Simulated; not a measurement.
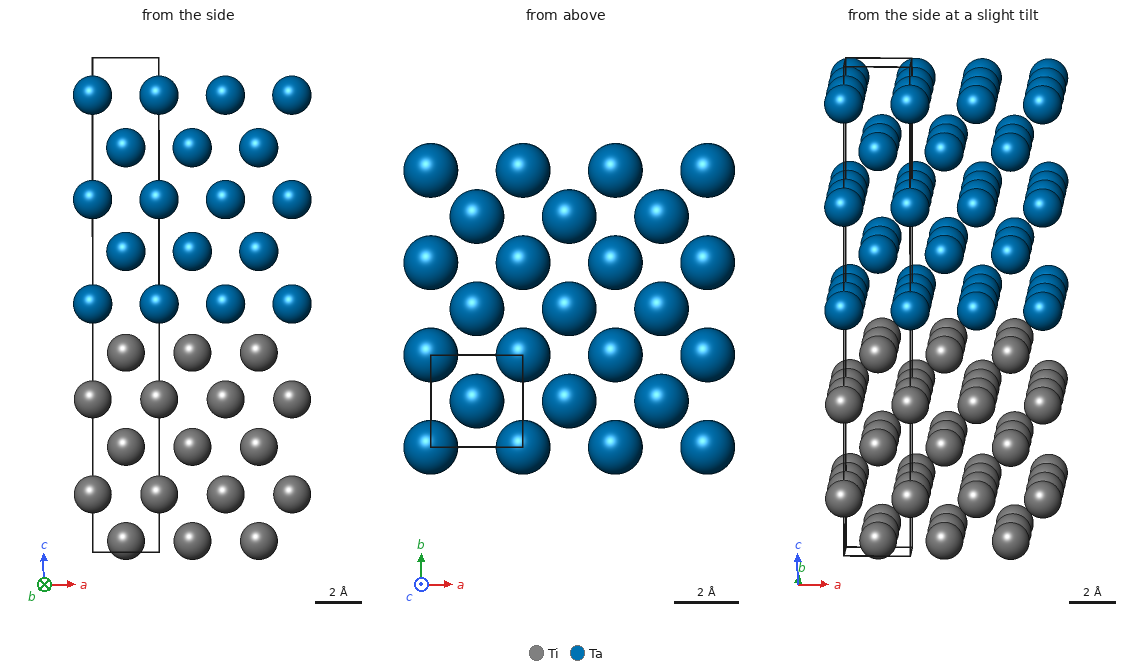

A spheres-only picture of a periodic stack of two materials, seen from the side, from above and from the side at a slight tilt; the box is the simulation cell in a reduced setting, and 3×3 cells are drawn in the plane (a layer on the cell's face shows at both ends).

### Which crystals and which planes make up the interface?

Ti (1 0 0) (Fm-3m, 5 atoms) and Ta (1 0 0) (Fm-3m, 5 atoms).

### Give the in-plane cell and the period of the stack.

The in-plane vectors are 2.91 and 2.91 Å long, those of Ti, to which Ta is strained; the stack repeats after 21.6 Å.

The atoms and the stacking vector were relaxed with the program, DFT PBE, scalar-relativistic, plane waves, PAW, the in-plane cell held. The two parents, named as they started, are listed structures, not always the stable forms, and thin layers can change their stacking on relaxation.

Run time: the PBE cell relaxation behind this (10 atoms in its input) took 6.2 min (wall time) on one thread of Arm Neoverse V1, with a peak memory of 1 GiB. The host was shared, so the time is rough. The program was a development build.
